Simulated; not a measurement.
## Ru_Mg (−1) in a 54-atom cell of MgO (Fm-3m)

Wanted: the geometry of Ru_Mg at charge −1 in MgO (Fm-3m), and the states that it brings. We take a cell of 54 host atoms with 1 Mg taken out and 1 Ru put in.

Method: plane-wave PAW DFT, r2SCAN; relaxation and single points of a defect supercell at fixed charge in a uniform background.

## 1. Starting point

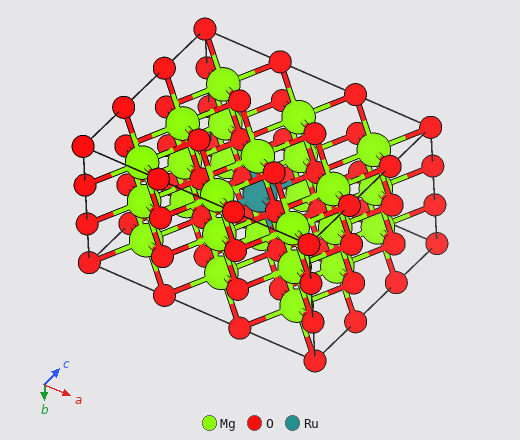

The cell as given, from a free direction (magnesium green, oxygen red, ruthenium teal). Bonds to atoms that aren't drawn are left out. Some periodic images of atoms are drawn too.

The cell holds 54 atoms: 26 Mg, 27 O and 1 Ru. Cell: a = 8.925 Å, b = 8.925 Å, c = 8.925 Å, α = 60.0°, β = 60.0°, γ = 60.0°. It derives from MgO (space group Fm-3m). Nearest the centre at fractional (0.667, 0.667, 0.333): Ru51 at 0.00 Å, O28 at 2.10 Å, O32 at 2.10 Å, O44 at 2.10 Å, O50 at 2.10 Å, O46 at 2.10 Å, O34 at 2.10 Å, Mg35 at 2.98 Å. The cell carries charge −1.

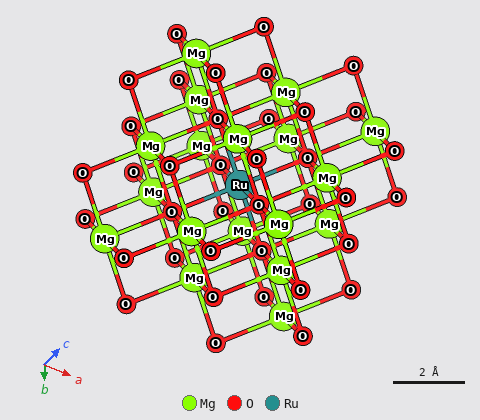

The atoms within 5 Å of the centre.

Screening for the image-charge correction: ε∞ = 3.24, ε0 = 10.37, from a response run on this crystal (DFPT, PBEsol) at that run's own cell.

The cell's shortest repeat is 8.9 Å.

The total moment is held at 3 μB.

## 2. Relaxation, r2SCAN

Random displacements of about 0.05 Å break the site symmetry at the start, so that the relaxation can reach a distorted minimum if there is one. Forces are taken at one point at (¼, ¼, ¼). The cell holds 1 electron more than the neutral one, with a uniform background that keeps it neutral on the whole. The moment is locked at 3 μB to get this spin state; other moments, where tried, are runs of their own.

File qm1_M3.relax/input.yaml:

```yaml
crystal:
  lattice:
    - [0.0, 6.31124291, 6.31124291]
    - [6.31124291, 0.0, 6.31124291]
    - [6.31124291, 6.31124291, 0.0]
  atoms:
    - { symbol: Mg, position: [0.0, 0.0, 0.0] }
    - { symbol: O, position: [0.16666667, 0.16666667, 0.16666667] }
    - { symbol: Mg, position: [0.0, 0.0, 0.33333333] }
    - { symbol: O, position: [0.16666667, 0.16666667, 0.5] }
    - { symbol: Mg, position: [0.0, 0.0, 0.66666667] }
    - { symbol: O, position: [0.16666667, 0.16666667, 0.83333333] }
    - { symbol: Mg, position: [0.0, 0.33333333, 0.0] }
    - { symbol: O, position: [0.16666667, 0.5, 0.16666667] }
    - { symbol: Mg, position: [0.0, 0.33333333, 0.33333333] }
    - { symbol: O, position: [0.16666667, 0.5, 0.5] }
    - { symbol: Mg, position: [0.0, 0.33333333, 0.66666667] }
    - { symbol: O, position: [0.16666667, 0.5, 0.83333333] }
    - { symbol: Mg, position: [0.0, 0.66666667, 0.0] }
    - { symbol: O, position: [0.16666667, 0.83333333, 0.16666667] }
    - { symbol: Mg, position: [0.0, 0.66666667, 0.33333333] }
    - { symbol: O, position: [0.16666667, 0.83333333, 0.5] }
    - { symbol: Mg, position: [0.0, 0.66666667, 0.66666667] }
    - { symbol: O, position: [0.16666667, 0.83333333, 0.83333333] }
    - { symbol: Mg, position: [0.33333333, 0.0, 0.0] }
    - { symbol: O, position: [0.5, 0.16666667, 0.16666667] }
    - { symbol: Mg, position: [0.33333333, 0.0, 0.33333333] }
    - { symbol: O, position: [0.5, 0.16666667, 0.5] }
    - { symbol: Mg, position: [0.33333333, 0.0, 0.66666667] }
    - { symbol: O, position: [0.5, 0.16666667, 0.83333333] }
    - { symbol: Mg, position: [0.33333333, 0.33333333, 0.0] }
    - { symbol: O, position: [0.5, 0.5, 0.16666667] }
    - { symbol: Mg, position: [0.33333333, 0.33333333, 0.33333333] }
    - { symbol: O, position: [0.5, 0.5, 0.5] }
    - { symbol: Mg, position: [0.33333333, 0.33333333, 0.66666667] }
    - { symbol: O, position: [0.5, 0.5, 0.83333333] }
    - { symbol: Mg, position: [0.33333333, 0.66666667, 0.0] }
    - { symbol: O, position: [0.5, 0.83333333, 0.16666667] }
    - { symbol: Mg, position: [0.33333333, 0.66666667, 0.33333333] }
    - { symbol: O, position: [0.5, 0.83333333, 0.5] }
    - { symbol: Mg, position: [0.33333333, 0.66666667, 0.66666667] }
    - { symbol: O, position: [0.5, 0.83333333, 0.83333333] }
    - { symbol: Mg, position: [0.66666667, 0.0, 0.0] }
    - { symbol: O, position: [0.83333333, 0.16666667, 0.16666667] }
    - { symbol: Mg, position: [0.66666667, 0.0, 0.33333333] }
    - { symbol: O, position: [0.83333333, 0.16666667, 0.5] }
    - { symbol: Mg, position: [0.66666667, 0.0, 0.66666667] }
    - { symbol: O, position: [0.83333333, 0.16666667, 0.83333333] }
    - { symbol: Mg, position: [0.66666667, 0.33333333, 0.0] }
    - { symbol: O, position: [0.83333333, 0.5, 0.16666667] }
    - { symbol: Mg, position: [0.66666667, 0.33333333, 0.33333333] }
    - { symbol: O, position: [0.83333333, 0.5, 0.5] }
    - { symbol: Mg, position: [0.66666667, 0.33333333, 0.66666667] }
    - { symbol: O, position: [0.83333333, 0.5, 0.83333333] }
    - { symbol: Mg, position: [0.66666667, 0.66666667, 0.0] }
    - { symbol: O, position: [0.83333333, 0.83333333, 0.16666667] }
    - { symbol: Ru, position: [0.66666667, 0.66666667, 0.33333333], spin: 3.0 }
    - { symbol: O, position: [0.83333333, 0.83333333, 0.5] }
    - { symbol: Mg, position: [0.66666667, 0.66666667, 0.66666667] }
    - { symbol: O, position: [0.83333333, 0.83333333, 0.83333333] }
  host:
    repeats: [3, 3, 3]
    atoms:
      - { symbol: Mg, position: [0.0, 0.0, 0.0] }
      - { symbol: O, position: [0.5, 0.5, 0.5] }
total_charge: -1
basis:
  ecutwfc: 500
  xc_grid: 2
hamiltonian:
  xc: r2scan
  pseudopotentials: { kind: paw, paw: { folder: soft_1 } }
kpoints:
  mp_grid: { grid: [1, 1, 1], shift: [0.25, 0.25, 0.25] }
magnetization:
  spin_polarized: true
  initial_magnetization: 3
  spin_locking: { lock_magnetization: hard }
scf:
  occupations: { method: fixed }
  max_iter: 80
output:
  forces: true
  charged_corrections:
    epsilon: 3.24
    static_epsilon: 10.37
    defect_position: [0.666667, 0.666667, 0.333333]
relax:
  f_tol: 0.02
  max_steps: 80
  random_displacement: { amplitude: 0.05, seed: 7935 }
checkpoint:
  write: "../qm1_M3.relax.run"
  compress: false
  write_wavefunctions: true
  write_every: 100000
```

The run is started by

```sh
$ dft run input.yaml --threads 4 --pin off --max-ram 15073MiB --backend cpu --events-out ev --progress --plain --runs-dir out
```

Numbers of over 12 decimals in the logs are rounded to 6 here.

The log of the run:

```text
[... repeated set-up lines and file paths are left out, and long positions are rounded to six places ...]
Warning: This run holds its total moment fixed (magnetization.spin_locking.lock_magnetization: hard) and mixes its density by anderson or broyden (scf.mixing.algorithm, typed or taken by auto). [...]
Engine: dft, aarch64-unknown-linux-gnu
Pseudopotentials: kind: paw
Pseudopotential: Mg, paw, valence charge 10, recommended cutoff 500 eV (meta_gga), soft_1/Mg.paw
Pseudopotential: O, paw, valence charge 6, recommended cutoff 500 eV (meta_gga), soft_1/O.paw
Pseudopotential: Ru, paw, valence charge 16, recommended cutoff 500 eV (meta_gga), soft_1/Ru.paw
Functional definition: r2SCAN
  parameter k0 = 0.174
  parameter k1 = 0.065
  parameter a1 = 4.9479
  exchange = r2scan_x(k0 = k0, k1 = k1, a1 = a1)
  correlation = r2scan_c
Crystal: 54 atoms, lattice volume = 502.776 Å³
Basis set: ecut = 500 eV, 12675 PW (Γ), exchange–correlation on 144×144×144 points (8 copies of the dense FFT grid, shifted against one another)
Bands: 275, of which v1, the nominal top of the filled ones, is band 220 counted from 1 (219 counted from 0)
Symmetry: 1 space group operations
k-points: 1
Non-local potential: Mg, projectors of the file, l = 0: 3, l = 1: 2, l = 2: 1
Non-local potential: O, projectors of the file, l = 0: 2, l = 1: 2, l = 2: 1
Non-local potential: Ru, projectors of the file, l = 0: 3, l = 1: 2, l = 2: 2, l = 3: 1
PAW form: soft (Blöchl's): semilocal exchange-correlation on the pseudo side does not see the compensation charge
PAW frozen core: Mg, regenerated for the run's functional (the file was generated under x = pbe(κ = 0.804, μ = 0.219515), c = pbe(β = 0.066725))
PAW frozen core: O, regenerated for the run's functional (the file was generated under x = pbe(κ = 0.804, μ = 0.219515), c = pbe(β = 0.066725))
PAW frozen core: Ru, regenerated for the run's functional (the file was generated under x = pbe(κ = 0.804, μ = 0.219515), c = pbe(β = 0.066725))
PAW one-centre angular grid: Mg, 302 points (default); XC on 224 Gauss nodes
PAW one-centre angular grid: O, 302 points (default); XC on 160 Gauss nodes
PAW one-centre angular grid: Ru, 590 points (default); XC on 160 Gauss nodes
Initial density: superposition of atomic densities (chi_scale 0.1, normalization cell, long waves kept (reshape's long-wave potential 0.26 eV rms))
Starting moments: Σ|m| = 3 μB on 1 of 54 sites
Initial wavefunctions: pseudopotential atomic-orbital guess
Functional: x = r2scan, c = r2scan; τ floored in thin density (d = 2e-4 eV/Å³)
SCF iter   1: F=—  HF=-71387.304414 eV  |F-HF|=—  |Δ(HF+E_count)|=         —  Δρ=5.57e-2 (↑5.57e-2 ↓4.06e-2)  dr2=6.11e1  dr2_τ=8.40e-1  dr2_m=1.51e0  M=3.000 μB ∫|m|=3.123 μB  β_m=1.20  ethr=3.10e-3  ⟨swp⟩=5.0  Hψ=1589  notcnv=0  defer=100
preconditioner: auto → Resta (q_TF=auto, 2.667 Å⁻¹)  ε∞=3.8  [insulator: Δε(μ)=0.048 eV  Ē_g=12.950 eV  n_scr=168 (ndim 8)  ℏωp=21.5 eV  f_vac=0.000  ε∞_Penn≈3.8]
spin=Collinear: Resta preconditioning applied to the charge; magnetization (m = ρ↑ − ρ↓) channel mixes plain (no charge-response kernel on spin).
SCF iter   2: F=—  HF=-71389.999233 eV  |F-HF|=—  |Δ(HF+E_count)|=    2.69e0  Δρ=3.74e-2 (↑3.74e-2 ↓3.14e-2)  dr2=1.45e1  dr2_τ=7.65e-1  dr2_m=1.17e0  M=3.000 μB ∫|m|=3.148 μB  β_m=1.20  ethr=3.10e-3  ⟨swp⟩=3.5  Hψ=997  notcnv=0  defer=100  κ⁻¹=1.0e0(r=1)
SCF iter   3: F=—  HF=-71391.885841 eV  |F-HF|=—  |Δ(HF+E_count)|=    1.89e0  Δρ=2.37e-2 (↑2.37e-2 ↓2.31e-2)  dr2=7.62e0  dr2_τ=9.35e-2  dr2_m=6.29e-2  M=3.000 μB ∫|m|=3.146 μB  β_m=1.20  ethr=3.10e-3  ⟨swp⟩=2.5  Hψ=984  notcnv=0  defer=107  κ⁻¹=1.3e-2(r=2)
SCF iter   4: F=—  HF=-71394.462322 eV  |F-HF|=—  |Δ(HF+E_count)|=    2.58e0  Δρ=2.29e-2 (↑2.29e-2 ↓1.11e-2)  dr2=4.74e0  dr2_τ=1.18e-1  dr2_m=4.92e-1  M=3.000 μB ∫|m|=3.106 μB  β_m=1.20  ethr=1.73e-3  ⟨swp⟩=2.5  Hψ=982  notcnv=0  defer=107  κ⁻¹=7.0e-3(r=3)
SCF iter   5: F=—  HF=-71395.131555 eV  |F-HF|=—  |Δ(HF+E_count)|=   6.69e-1  Δρ=9.93e-3 (↑9.93e-3 ↓8.22e-3)  dr2=2.01e0  dr2_τ=2.56e-2  dr2_m=4.71e-2  M=3.000 μB ∫|m|=3.086 μB  β_m=1.20  ethr=1.08e-3  ⟨swp⟩=2.5  Hψ=983  notcnv=0  defer=106  κ⁻¹=6.9e-3(r=4)
SCF iter   6: F=—  HF=-71395.261726 eV  |F-HF|=—  |Δ(HF+E_count)|=   1.30e-1  Δρ=7.78e-3 (↑7.78e-3 ↓3.89e-3)  dr2=7.93e-1  dr2_τ=9.14e-3  dr2_m=3.58e-2  M=3.000 μB ∫|m|=3.072 μB  β_m=1.20  ethr=4.57e-4  ⟨swp⟩=2.5  Hψ=775  notcnv=0  defer=107  κ⁻¹=1.2e-3(r=5)
SCF iter   7: F=—  HF=-71395.243921 eV  |F-HF|=—  |Δ(HF+E_count)|=   1.78e-2  Δρ=1.11e-2 (↑1.11e-2 ↓2.56e-3)  dr2=7.55e-1  dr2_τ=2.33e-2  dr2_m=1.51e-1  M=3.000 μB ∫|m|=3.074 μB  β_m=1.20  ethr=1.81e-4  ⟨swp⟩=2.5  Hψ=910  notcnv=0  defer=107  κ⁻¹=7.6e-4(r=6)
SCF iter   8: F=—  HF=-71395.296431 eV  |F-HF|=—  |Δ(HF+E_count)|=   5.25e-2  Δρ=1.02e-2 (↑1.02e-2 ↓2.24e-3)  dr2=5.28e-1  dr2_τ=1.24e-2  dr2_m=9.18e-2  M=3.000 μB ∫|m|=3.067 μB  β_m=1.20  ethr=1.72e-4  ⟨swp⟩=2.5  Hψ=917  notcnv=0  defer=107  κ⁻¹=3.0e-4(r=7)
SCF iter   9: F=—  HF=-71395.275864 eV  |F-HF|=—  |Δ(HF+E_count)|=   2.06e-2  Δρ=8.49e-3 (↑8.49e-3 ↓2.00e-3)  dr2=2.06e-1  dr2_τ=7.28e-3  dr2_m=6.90e-2  M=3.000 μB ∫|m|=3.069 μB  β_m=1.20  ethr=1.20e-4  ⟨swp⟩=2.0  Hψ=632  notcnv=0  defer=99  κ⁻¹=2.4e-5(r=8)
SCF iter  10: F=—  HF=-71395.276977 eV  |F-HF|=—  |Δ(HF+E_count)|=   1.11e-3  Δρ=8.28e-3 (↑8.28e-3 ↓2.01e-3)  dr2=1.90e-1  dr2_τ=6.73e-3  dr2_m=6.47e-2  M=3.000 μB ∫|m|=3.068 μB  β_m=1.20  ethr=4.68e-5  ⟨swp⟩=1.0  Hψ=453  notcnv=0  defer=99  κ⁻¹=1.3e-6(r=8)
SCF iter  11: F=—  HF=-71395.284596 eV  |F-HF|=—  |Δ(HF+E_count)|=   7.62e-3  Δρ=1.07e-2 (↑1.07e-2 ↓1.95e-3)  dr2=8.94e-1  dr2_τ=2.07e-2  dr2_m=1.26e-1  M=3.000 μB ∫|m|=3.088 μB  β_m=1.20  ethr=4.34e-5  ⟨swp⟩=2.0  Hψ=842  notcnv=0  defer=101  κ⁻¹=1.3e-6(r=8)
SCF iter  12: F=—  HF=-71395.309703 eV  |F-HF|=—  |Δ(HF+E_count)|=   2.51e-2  Δρ=1.16e-2 (↑1.16e-2 ↓1.75e-3)  dr2=8.25e-1  dr2_τ=2.16e-2  dr2_m=1.50e-1  M=3.000 μB ∫|m|=3.068 μB  β_m=1.20  ethr=4.34e-5  ⟨swp⟩=3.0  Hψ=846  notcnv=0  defer=107  κ⁻¹=6.9e-6(r=8)
SCF iter  13: F=—  HF=-71395.332987 eV  |F-HF|=—  |Δ(HF+E_count)|=   2.33e-2  Δρ=1.04e-2 (↑1.04e-2 ↓1.25e-3)  dr2=8.69e-1  dr2_τ=2.01e-2  dr2_m=1.23e-1  M=3.000 μB ∫|m|=3.064 μB  β_m=1.20  ethr=4.34e-5  ⟨swp⟩=3.0  Hψ=983  notcnv=0  defer=107  κ⁻¹=3.4e-6(r=8)
SCF iter  14: F=—  HF=-71395.326082 eV  |F-HF|=—  |Δ(HF+E_count)|=   6.90e-3  Δρ=8.74e-3 (↑8.74e-3 ↓9.77e-4)  dr2=7.08e-1  dr2_τ=1.54e-2  dr2_m=8.62e-2  M=3.000 μB ∫|m|=3.059 μB  β_m=1.20  ethr=4.34e-5  ⟨swp⟩=2.5  Hψ=845  notcnv=0  defer=107  κ⁻¹=2.9e-6(r=8)
[...]
SCF iter   3: F=—  HF=-71398.609881 eV  |F-HF|=—  |Δ(HF+E_count)|=   2.04e-4  Δρ=1.26e-4 (↑1.18e-4 ↓1.26e-4)  dr2=1.45e-4  dr2_τ=3.00e-6  dr2_m=7.91e-7  M=3.000 μB ∫|m|=3.159 μB  β_m=1.20  ethr=1.48e-7  ⟨swp⟩=2.0  Hψ=872  notcnv=0  defer=103  κ⁻¹=1.3e-1(r=2)
SCF iter   4: F=—  HF=-71398.609960 eV  |F-HF|=—  |Δ(HF+E_count)|=   7.90e-5  Δρ=5.88e-5 (↑4.37e-5 ↓5.88e-5)  dr2=2.18e-5  dr2_τ=1.59e-7  dr2_m=3.69e-7  M=3.000 μB ∫|m|=3.159 μB  β_m=1.20  ethr=3.31e-8  ⟨swp⟩=2.0  Hψ=875  notcnv=0  defer=98  κ⁻¹=3.2e-3(r=3)
SCF iter   5: F=—  HF=-71398.610580 eV  |F-HF|=—  |Δ(HF+E_count)|=   6.20e-4  Δρ=4.16e-5 (↑3.06e-5 ↓4.16e-5)  dr2=9.97e-6  dr2_τ=5.92e-8  dr2_m=1.62e-7  M=3.000 μB ∫|m|=3.159 μB  β_m=1.20  ethr=4.96e-9  ⟨swp⟩=2.0  Hψ=839  notcnv=0  defer=98  κ⁻¹=3.8e-4(r=4)
SCF iter   6: F=—  HF=-71398.610583 eV  |F-HF|=—  |Δ(HF+E_count)|=   3.39e-6  Δρ=2.36e-5 (↑1.74e-5 ↓2.36e-5)  dr2=3.38e-6  dr2_τ=1.89e-8  dr2_m=5.45e-8  M=3.000 μB ∫|m|=3.159 μB  β_m=1.20  ethr=2.27e-9  ⟨swp⟩=2.0  Hψ=839  notcnv=0  defer=98  κ⁻¹=2.3e-4(r=5)
SCF iter   7: F=—  HF=-71398.610584 eV  |F-HF|=—  |Δ(HF+E_count)|=   1.42e-6  Δρ=9.04e-6 (↑7.81e-6 ↓9.04e-6)  dr2=6.18e-7  dr2_τ=5.73e-9  dr2_m=7.33e-9  M=3.000 μB ∫|m|=3.159 μB  β_m=1.20  ethr=7.70e-10  ⟨swp⟩=3.0  Hψ=957  notcnv=0  defer=98  κ⁻¹=3.8e-5(r=6)
SCF iter   8: F=—  HF=-71398.610585 eV  |F-HF|=—  |Δ(HF+E_count)|=   5.55e-7  Δρ=5.27e-6 (↑4.07e-6 ↓5.27e-6)  dr2=1.87e-7  dr2_τ=2.60e-9  dr2_m=7.79e-9  M=3.000 μB ∫|m|=3.159 μB  β_m=1.20  ethr=1.41e-10  ⟨swp⟩=2.0  Hψ=839  notcnv=0  defer=98  κ⁻¹=2.4e-5(r=7)
SCF iter   9: F=-71398.610585 eV  HF=-71398.610585 eV  |F-HF|=1.54e-8  |Δ(HF+E_count)|=   2.76e-7  Δρ=3.08e-6 (↑1.53e-6 ↓3.08e-6)  dr2=3.80e-8  dr2_τ=1.06e-9  dr2_m=7.04e-9  M=3.000 μB ∫|m|=3.159 μB  ethr=2.28e-11  ⟨swp⟩=4.0  Hψ=1807  notcnv=0
SCF 9 converged in 9 iterations: F = -71398.610585 eV  dr2 = 3.80e-8
relax step   9: F+E_penalty+E_count = -71398.61058515 eV  Δ(F+E_penalty+E_count) = -1.619e-4 eV  max|allowed force component| = 3.237e-3 eV/Å  Δτ_max = 0.0018 Å  (9 SCF iters, accepted)
NSCF: frozen V_eff on 1 k-points
the band table was solved once a step of the walk had ended and its energy, with any forces and stress, was formed, with the checks that follow a solve (2295 applications of the Hamiltonian). They found nothing against the state; [...]
iter 1 solved again at ethr=8.66e-12 eV; its pass at ethr=3.10e-3 eV (dr2=3.80e-8 eV) is discarded
SCF iter   1: F=—  HF=-71398.610585 eV  |F-HF|=—  |Δ(HF+E_count)|=         —  Δρ=3.08e-6 (↑1.53e-6 ↓3.08e-6)  dr2=3.80e-8  dr2_τ=1.06e-9  dr2_m=7.04e-9  M=3.000 μB ∫|m|=3.159 μB  β_m=1.20  ethr=8.66e-12  ⟨swp⟩=1.0  Hψ=1532  notcnv=0
SCF iter   2: F=-71398.610585 eV  HF=-71398.610585 eV  |F-HF|=7.25e-9  |Δ(HF+E_count)|=   2.58e-8  Δρ=3.53e-6 (↑1.52e-6 ↓3.53e-6)  dr2=4.91e-8  dr2_τ=8.42e-10  dr2_m=6.14e-9  M=3.000 μB ∫|m|=3.159 μB  ethr=8.65e-12  ⟨swp⟩=3.0  Hψ=1381  notcnv=0
SCF 10 converged in 2 iterations: F = -71398.610585 eV  dr2 = 4.91e-8
NSCF: frozen V_eff on 1 k-points
the band table was solved once a step of the walk had ended and its energy, with any forces and stress, was formed, with the checks that follow a solve (1586 applications of the Hamiltonian). They found nothing against the state; [...]
SCF converged after 2 iterations
Stability not checked: this state was not tested for a lower state beside it, because the mixer in use, unlike msr1, does not test its closes by its own steps (another_mixer; see scf.mixing.algorithm and scf.lower_state_search)
Magnetization: 3.0000 μB (221.0000 up, 218.0000 down)
Absolute magnetization: 3.1570 μB (∫|ρ↑−ρ↓|, with the PAW one-centre terms)
Spin contamination: 0.0078 ħ² per cell (⟨S²⟩ above its minimum at these occupations)
Per-site moments (μB) at R_I (Å): [(0.00204049, 0.803169), (0.00168933, 0.865805), (-3.128553652918666e-5, 0.865650), [... 51 left out ...]
Free energy (F): -71398.610585 eV
Harris-Foulkes:  -71398.610585 eV  (|F-HF|=7.25e-9)
Internal energy: -71398.610585 eV  (E = F + TS)
E sigma→0 (E₀):  -71398.610585 eV
Fermi energy:    12.210559 (↑ 12.210559, ↓ 11.697652) eV
--- Per-component energies (eV) ---
  E_band       = -8208.279661
  E_kinetic    = 7021.391191
  E_local      = -45752.548238  (includes V_loc(G=0)·N_el)
  E_nonlocal   = 6895.062464
  E_hartree    = 15225.455467
  E_xc         = -2812.383625
  E_vxc        = -4053.302282  (∫ρ·V_xc dr)
  E_paw        = -15891.540724  (= ΣΔE_a)
  E_vpaw       = -3029.578037  (= ΣTr[D̂ρ^β])
  E_aug_tail   = 0.008232  (compensation charges beyond the density's cutoff)
  E_vtau       = 259.775424  (kinetic-family band-sum trace: ∫τ·v_τ [+ j·A + Jᵃ·Aᵃ] dr)
  E_ewald      = -36082.200580
  E_core_change = -1.854772  (= ΣΔE_core)
  E_smearing   = -0.000000  (= −TS)
  E_closure    = -0.000000  (closes the sum)
  E_deformation_potential = -18.685917  (in the stress; not in F)
  Σ components = -71398.610585   (vs F -71398.610585, Δ=0.00e0)
--- Forces (eV/Å), atoms counted from 1 ---
  atom   1  Mg     0.00046096    -0.00014380    -0.00297406
  atom   2  O     -0.00019241    -0.00038866     0.00043561
  [... 25 atoms left out ...]
  atom  28  O      0.00159170    -0.00030369     0.00031898
  [... 3 atoms left out ...]
  atom  32  O      0.00139457     0.00003613     0.00003020
  [... 1 atom left out ...]
  atom  34  O      0.00373683    -0.00037977    -0.00088017
  atom  35  Mg    -0.00032179    -0.00059343     0.00281922
  [... 8 atoms left out ...]
  atom  44  O     -0.00260450     0.00030701     0.00089687
  [... 1 atom left out ...]
  atom  46  O     -0.00011302    -0.00054178    -0.00028236
  atom  47  Mg     0.00066747     0.00214874    -0.00042546
  [... 2 atoms left out ...]
  atom  50  O     -0.00031855    -0.00008928    -0.00045665
  atom  51  Ru     0.00069509    -0.00037308    -0.00012962
  [... 1 atom left out ...]
  atom  53  Mg     0.00067918    -0.00038676     0.00010182
  [... 1 atom left out ...]
  max |Σ_I F_I| component: 3.62e-2 eV/Å
--- Charged-cell corrections in eV (Makov–Payne, q = -1.000 e, ε = 10.370) ---
  F (periodic)     = -71398.610585  (uncorrected; the corrections below are reported, never added to it)
  E_corr1          = +0.252188  (monopole, q²α_M/2εL)
  F Makov-Payne    = -71398.358397  (F + E_corr1; no measured alignment; for a localised charge, not one spread in a band: unchecked)
  no potential alignment in this run, which stands beside a crystal: run the host's input off dft write-host-input, and read the two finished runs by dft place-levels (neither reads a slab, a wire or a sheet, whose cell leaves a vacuum)
--- Band table (eV) ---
  k-point 0 ↑: bands = ["-67.0131", "-67.0130", "-67.0111", "-67.0110", [... 267 left out ...] "21.6629", "21.6716", "21.8173", "21.8671"]
  k-point 0 ↓: bands = ["-67.0132", "-67.0130", "-67.0111", "-67.0111", [... 267 left out ...] "21.6958", "21.7060", "21.8353", "21.9134"]
--- Relaxed structure (9 steps of the walk, 8 accepted, 0 SCFs on fresh bases) ---
  F+E_penalty+E_count = -71398.61058515 eV   max|allowed force component| = 3.237e-3 eV/Å
  atoms:
    - { symbol: Mg, position: [0.001435, 0.002503, -0.001720] }
    - { symbol: O, position: [0.166057, 0.167147, 0.167155] }
    [... 25 atoms left out ...]
    - { symbol: O, position: [0.485034, 0.486081, 0.514339] }
    [... 3 atoms left out ...]
    - { symbol: O, position: [0.485070, 0.847787, 0.152633] }
    [... 1 atom left out ...]
    - { symbol: O, position: [0.485552, 0.848113, 0.514614] }
    - { symbol: Mg, position: [0.335052, 0.667106, 0.664744] }
    [... 8 atoms left out ...]
    - { symbol: O, position: [0.846676, 0.486197, 0.152714] }
    [... 1 atom left out ...]
    - { symbol: O, position: [0.847164, 0.486524, 0.514708] }
    - { symbol: Mg, position: [0.666077, 0.336208, 0.664631] }
    [... 2 atoms left out ...]
    - { symbol: O, position: [0.847199, 0.848231, 0.152996] }
    - { symbol: Ru, position: [0.666124, 0.667150, 0.333667] }
    [... 1 atom left out ...]
    - { symbol: Mg, position: [0.665612, 0.666634, 0.665876] }
    [... 1 atom left out ...]
```

It took 5.9 min on 4 threads of Arm Neoverse V2, shared host; peak memory 2.5 GiB.

(Part 1 of 2 ends here.)

[Logs are printed without paths, hosts, clocks, repeated set-up lines and the standing remarks that a program may print on its own settings, such as how far it seeks lower states.]

[Hosts, paths, dates, database ids (printed as entryN), source tags and the programs' standing remarks are cut or masked in the printed files.]

[A defect's name tells the site on which it was built; relaxed atoms can leave that site.]

[For some hosts the program warned that the k-mesh of the response run may be too coarse for force constants and the static dielectric constant; such warnings are not shown here.]
